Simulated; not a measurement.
# AlCO (quartet): one geometry, many settings at a displaced geometry (v1)

What do other methods and options give for AlCO (quartet) at this geometry, and how long do they take?

Program: an electronic-structure code, Gaussian basis. Level of theory: the settings change from run to run. These are calculated values, not measurements.

28 further runs of the same task are left out: 2 for a known fault of the program, 8 that didn't finish, 18 set aside as unsound or not needed.

## Step 1: The system

The geometry is a PBE0/def2-TZVP stationary point (not a proven minimum) with its atoms shifted at random (size 0.040 Å).

3 atoms, charge 0, spin multiplicity 4.

Atoms are counted from 1 here; the program's logs count them from 0.

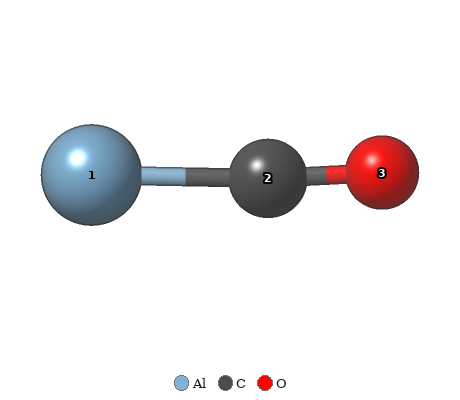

The structure; aluminium light blue, carbon dark grey, oxygen red; atoms are numbered from 1 in the order of the file.

## Step 2: MP2 on UHF/cc-pVDZ

The input, in.yaml:

```yaml
crystal:
  periodic: [false, false, false]
  atoms:
    - {symbol: Al, position_ang: [-0.015433, -0.009008, 1.638840]}
    - {symbol: C, position_ang: [-0.016266, -0.025151, -0.218913]}
    - {symbol: O, position_ang: [0.031698, 0.034159, -1.419927]}
basis:
  gaussian: {orbitals: cc-pVDZ}
magnetization: {spin_polarized: true, initial_magnetization: 3}
correlation: {method: mp2, electrons: outside_noble_gas}
output: {forces: true}
```

The run is started by

```sh
> dft run in.yaml --threads 1 --pin off --events-out ev --progress --plain --max-ram 2393MiB
```

Log:

```text
Functional definition: HF
  name "HF"
  cite "Fock, Z. Phys. 61, 126 (1930) doi:10.1007/BF01340294"
  parent pbe
  exchange = exact_x
  correlation = 0
444 factors; integrals over basis functions are off by at most 1.2e-3 eV
mean field evaluation 1: about -9643.9542 eV, gradient 2.1e1 eV
mean field evaluation 2: about -9643.9595 eV, gradient 2.1e1 eV
mean field evaluation 4: about -9647.6329 eV, gradient 4.1e0 eV
mean field evaluation 8: about -9648.2677 eV, gradient 2.4e-1 eV
mean field evaluation 16: about -9648.2185 eV, gradient 6.6e-1 eV
mean field evaluation 32: about -9648.2607 eV, gradient 2.4e-1 eV
mean field -9648.27030699 eV, -354.5673939495 hartree, gradient 6.5e-6 eV, S^2 3.782328; 2 other end points of the search recorded, 0 dependent functions left out
7 core orbitals not correlated: weight in the atoms' cores, before any rotation towards them, 1.000 or more for the frozen orbitals, at most 0.000 for the correlated occupied ones
reference -9648.27030699 eV, -354.5673939495 hartree; 8, 5 occupied and 31, 34 virtual orbitals, 444 factors
second order -8.98728124 eV of doubles, -0.00000000 eV of singles
the calculation of the forces begins
Total energy: -9657.25758823 eV, -354.8976704432 hartree
Atom 0 at    -0.015433    -0.009008     1.638840 Å, force    -0.055319    -0.074723     0.599773 eV/Å
Atom 1 at    -0.016266    -0.025151    -0.218913 Å, force     0.254365     0.338174    -3.430829 eV/Å
Atom 2 at     0.031698     0.034159    -1.419927 Å, force    -0.199046    -0.263451     2.831056 eV/Å
Dipole moment:    -0.001213     0.001541     0.408425 e Å
```

Wall time 0.78 s (1 thread of Arm Neoverse V2, shared host).

From the report: ⟨S²⟩ of the determinant 3.782 (pure quartet: 3.75).

## Step 3: CASSCF(5,4)/def2-SVP

The input, in.yaml:

```yaml
crystal:
  periodic: [false, false, false]
  atoms:
    - {symbol: Al, position_ang: [-0.015433, -0.009008, 1.638840]}
    - {symbol: C, position_ang: [-0.016266, -0.025151, -0.218913]}
    - {symbol: O, position_ang: [0.031698, 0.034159, -1.419927]}
basis:
  gaussian: {orbitals: def2-SVP}
magnetization: {spin_polarized: false, initial_magnetization: 3}
correlation: {active_space: {window: {electrons: 5, orbitals: 4}}}
scf: {lower_state_search: off}
```

Launched as before.

Log:

```text
Functional definition: HF
  name "HF"
  cite "Fock, Z. Phys. 61, 126 (1930) doi:10.1007/BF01340294"
  parent pbe
  exchange = exact_x
  correlation = 0
these checks for a lower state are left out or cut short: stability, starts, cluster_reference, orbital_swaps, neighbouring_geometries, increment
432 factors; integrals over basis functions are off by at most 1.1e-3 eV
mean field evaluation 1: about -9639.6288 eV, gradient 2.7e1 eV
mean field evaluation 2: about -9639.6825 eV, gradient 2.7e1 eV
mean field evaluation 4: about -9643.0132 eV, gradient 3.7e0 eV
mean field evaluation 8: about -9643.2359 eV, gradient 1.6e0 eV
mean field evaluation 16: about -9643.2571 eV, gradient 2.9e-6 eV
mean field -9643.25714671 eV, -354.3831637073 hartree, gradient 2.8e-6 eV, S^2 3.750000; 0 other end points of the search recorded, 0 dependent functions left out
reference -9643.25714671 eV, -354.3831637073 hartree; 15, 12 occupied and 31, 34 virtual orbitals, 432 factors
state -9643.25714671 eV, -354.3831637073 hartree
Total energy: -9643.25714671 eV, -354.3831637073 hartree
Checks for a lower state left out: stability, starts, cluster_reference, orbital_swaps, neighbouring_geometries, increment
```

Wall time 0.21 s (1 thread of Arm Neoverse V2, shared host).

From the report: 4 determinants; active occupations 2.00, 1.00, 1.00, 1.00. With so small a space the active step adds no correlation: the energy is the mean field's.

## Step 4: MP2 on UHF/cc-pVDZ

The input, in.yaml:

```yaml
crystal:
  periodic: [false, false, false]
  atoms:
    - {symbol: Al, position_ang: [-0.015433, -0.009008, 1.638840]}
    - {symbol: C, position_ang: [-0.016266, -0.025151, -0.218913]}
    - {symbol: O, position_ang: [0.031698, 0.034159, -1.419927]}
basis:
  gaussian: {orbitals: cc-pVDZ}
magnetization: {spin_polarized: true, initial_magnetization: 3}
correlation: {method: mp2, electrons: outside_noble_gas}
accuracy: high
output: {forces: true}
```

Launched as before.

Log, cut to the lines that bear on the results:

```text
Functional definition: HF
  name "HF"
  cite "Fock, Z. Phys. 61, 126 (1930) doi:10.1007/BF01340294"
  parent pbe
[...]
895 factors; integrals over basis functions are off by at most 3.4e-9 eV
[...]
mean field -9648.27040126 eV, -354.5673974136 hartree, gradient 7.1e-8 eV, S^2 3.782328; 2 other end points of the search recorded, 0 dependent functions left out
7 core orbitals not correlated: weight in the atoms' cores, before any rotation towards them, 1.000 or more for the frozen orbitals, at most 0.000 for the correlated occupied ones
reference -9648.27040126 eV, -354.5673974136 hartree; 8, 5 occupied and 31, 34 virtual orbitals, 895 factors
second order -8.98728060 eV of doubles, -0.00000000 eV of singles
[...]
Total energy: -9657.25768186 eV, -354.8976738839 hartree
Atom 0 at    -0.015433    -0.009008     1.638840 Å, force    -0.055317    -0.074721     0.599694 eV/Å
Atom 1 at    -0.016266    -0.025151    -0.218913 Å, force     0.254361     0.338170    -3.430763 eV/Å
Atom 2 at     0.031698     0.034159    -1.419927 Å, force    -0.199044    -0.263448     2.831069 eV/Å
Dipole moment:    -0.001213     0.001541     0.408427 e Å
```

Run time: 1.7 s. Hardware: 1 thread of Arm Neoverse V2, shared host.

From the report: ⟨S²⟩ of the determinant 3.782 (pure quartet: 3.75).

## Step 5: BCCD on ROHF/cc-pVDZ

The input, in.yaml:

```yaml
crystal:
  periodic: [false, false, false]
  atoms:
    - {symbol: Al, position_ang: [-0.015433, -0.009008, 1.638840]}
    - {symbol: C, position_ang: [-0.016266, -0.025151, -0.218913]}
    - {symbol: O, position_ang: [0.031698, 0.034159, -1.419927]}
basis:
  gaussian: {orbitals: cc-pVDZ, point_charges: [{charge: -1.00, position_ang: [2.936, 0.344, 0.991]}]}
magnetization: {spin_polarized: false, initial_magnetization: 3}
correlation: {method: bccd, electrons: valence}
output: {forces: true}
```

Same command.

Log, cut to the lines that bear on the results:

```text
Functional definition: HF
  name "HF"
  cite "Fock, Z. Phys. 61, 126 (1930) doi:10.1007/BF01340294"
  parent pbe
[...]
444 factors; integrals over basis functions are off by at most 1.2e-3 eV
[...]
mean field -9648.77909565 eV, -354.5860915876 hartree, gradient 2.7e-6 eV, S^2 3.750000; 11 other end points of the search recorded, 0 dependent functions left out
[...]
determinant -9648.77909565 eV, -354.5860915876 hartree, with singles and doubles -9658.01136081 eV, -354.9253710744 hartree
determinant -9647.29009348 eV, -354.5313717671 hartree, with singles and doubles -9656.06926029 eV, -354.8540001970 hartree
determinant -9646.37328919 eV, -354.4976798311 hartree, with singles and doubles -9655.15456777 eV, -354.8203858666 hartree
determinant -9645.52276135 eV, -354.4664235096 hartree, with singles and doubles -9653.72757283 eV, -354.7679447699 hartree
determinant -9645.45580924 eV, -354.4639630646 hartree, with singles and doubles -9653.69937469 eV, -354.7669085073 hartree
7 core orbitals not correlated: weight in the atoms' cores, before any rotation towards them, 1.000 or more for the frozen orbitals, at most 0.000 for the correlated occupied ones
reference -9648.77909565 eV, -354.5860915876 hartree; 8, 5 occupied and 31, 34 virtual orbitals, 444 factors
second order -8.93365364 eV of doubles, -0.03828184 eV of singles
cycle   1  -9.17873240 eV  change    5.4e-2 eV  update   2.9e-2
[...]
cycle  19  -9.19180403 eV  change    1.0e-7 eV  update   2.6e-7
[...]
Total energy: -9657.97089968 eV, -354.9238841554 hartree
Atom 0 at    -0.015433    -0.009008     1.638840 Å, force     0.793311     0.026424     0.141076 eV/Å
Atom 1 at    -0.016266    -0.025151    -0.218913 Å, force     0.084713     0.315982    -3.266020 eV/Å
Atom 2 at     0.031698     0.034159    -1.419927 Å, force    -0.210965    -0.263369     2.859798 eV/Å
Dipole moment:     0.451313     0.053268     0.515127 e Å
```

Wall time 7.5 s (1 thread of Arm Neoverse V2, shared host).

From the report: correlation -9.1918 eV; largest double amplitude 0.10.

## Step 6: CCSD/cc-pVDZ

The input, in.yaml:

```yaml
crystal:
  periodic: [false, false, false]
  atoms:
    - {symbol: Al, position_ang: [-0.015433, -0.009008, 1.638840]}
    - {symbol: C, position_ang: [-0.016266, -0.025151, -0.218913]}
    - {symbol: O, position_ang: [0.031698, 0.034159, -1.419927]}
basis:
  gaussian: {orbitals: cc-pVDZ}
magnetization: {spin_polarized: false, initial_magnetization: 3}
hamiltonian: {xc: {name: PBE0}}
correlation: {method: ccsd, electrons: valence}
accuracy: high
```

Same command.

Log, cut to the lines that bear on the results:

```text
Functional definition: PBE0
  name "PBE0"
  cite "Adamo & Barone, J. Chem. Phys. 110, 6158 (1999) doi:10.1063/1.478522"
  cite "Perdew, Burke & Ernzerhof, Phys. Rev. Lett. 77, 3865 (1996) doi:10.1103/PhysRevLett.77.3865"
  parent pbe
[...]
895 factors; integrals over basis functions are off by at most 3.4e-9 eV
[...]
mean field -9671.19745154 eV, -355.4099509710 hartree, gradient 4.2e-8 eV, S^2 3.750000; 2 other end points of the search recorded, 0 dependent functions left out
[...]
7 core orbitals not correlated: weight in the atoms' cores, before any rotation towards them, 1.000 or more for the frozen orbitals, at most 0.000 for the correlated occupied ones
reference -9647.71833939 eV, -354.5471095142 hartree; 8, 5 occupied and 31, 34 virtual orbitals, 895 factors
second order -9.77173193 eV of doubles, -0.34956688 eV of singles
cycle   1  -9.11200936 eV  change    9.9e-1 eV  update   1.4e-1
[...]
cycle  26  -9.68199079 eV  change  -1.6e-10 eV  update   1.0e-9
Total energy: -9657.40033018 eV, -354.9029161130 hartree
```

It took 6 s on 1 thread of Arm Neoverse V2, shared host.

From the report: correlation -9.6820 eV; T1 0.019; largest double amplitude 0.10. The orbitals are Kohn-Sham ones, so correlation energy and T1 don't compare with those on Hartree-Fock orbitals.

## Step 7: BCCD(T) on UHF/cc-pVDZ

The input, in.yaml:

```yaml
crystal:
  periodic: [false, false, false]
  atoms:
    - {symbol: Al, position_ang: [-0.015433, -0.009008, 1.638840]}
    - {symbol: C, position_ang: [-0.016266, -0.025151, -0.218913]}
    - {symbol: O, position_ang: [0.031698, 0.034159, -1.419927]}
basis:
  gaussian: {orbitals: cc-pVDZ}
magnetization: {spin_polarized: true, initial_magnetization: 3}
correlation: {method: bccd_t, electrons: outside_noble_gas}
scf: {lower_state_search: off}
```

The command is unchanged.

Log, cut to the lines that bear on the results:

```text
Functional definition: HF
  name "HF"
  cite "Fock, Z. Phys. 61, 126 (1930) doi:10.1007/BF01340294"
  parent pbe
[...]
444 factors; integrals over basis functions are off by at most 1.2e-3 eV
[...]
mean field -9648.27030699 eV, -354.5673939495 hartree, gradient 6.5e-6 eV, S^2 3.782328; 0 other end points of the search recorded, 0 dependent functions left out
7 core orbitals not correlated: weight in the atoms' cores, before any rotation towards them, 1.000 or more for the frozen orbitals, at most 0.000 for the correlated occupied ones
reference -9648.27030699 eV, -354.5673939495 hartree; 8, 5 occupied and 31, 34 virtual orbitals, 444 factors
second order -8.98728124 eV of doubles, -0.00000000 eV of singles
cycle   1  -8.71447327 eV  change    2.7e-1 eV  update   1.2e-1
[...]
cycle  13  -9.19084038 eV  change    1.1e-5 eV  update   8.6e-6
perturbative correction -0.47914317 eV, -0.0176081867 hartree
Total energy: -9657.94029054 eV, -354.9227592904 hartree
Checks for a lower state left out: stability, starts, cluster_reference, orbital_swaps, neighbouring_geometries, increment
```

Run time: 1.3 s. Hardware: 1 thread of Arm Neoverse V2, shared host.

From the report: ⟨S²⟩ of the determinant 3.782 (pure quartet: 3.75); correlation -9.6700 eV; largest double amplitude 0.10.

(Part 1 of 2 ends here.)
